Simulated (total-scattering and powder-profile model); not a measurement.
# Pb₂Rh₃Se₂: one structure, two pair distribution functions

Pb₂Rh₃Se₂ in the trigonal space group R3̄m, a = 5.769 Å and c = 14.673 Å (computed by DFT). Both functions were computed from this structure, cut at Q = 24 Å⁻¹.

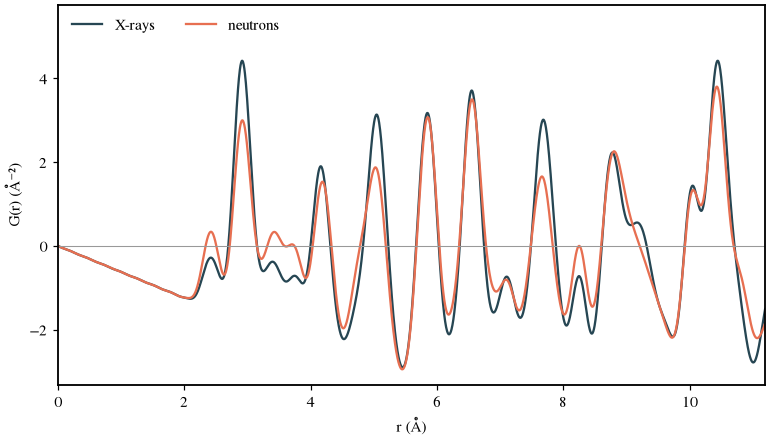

Every pair of atoms contributes at the same distance to both curves, but not with the same weight, since it counts by the product of what both atoms scatter. Pb–Pb pairs, nearest at 4.13 Å, have a weight of 2.45 with X-rays and 1.58 with neutrons (1 would be a pair of average scatterers). X-rays weigh atoms by their electrons (Pb 82, Rh 45 and Se 34), neutrons by nuclear scattering lengths (Pb 9.4 fm, Rh 5.9 fm and Se 8.0 fm). Whether Pb₂Rh₃Se₂ takes this structure at room conditions isn't tested here.
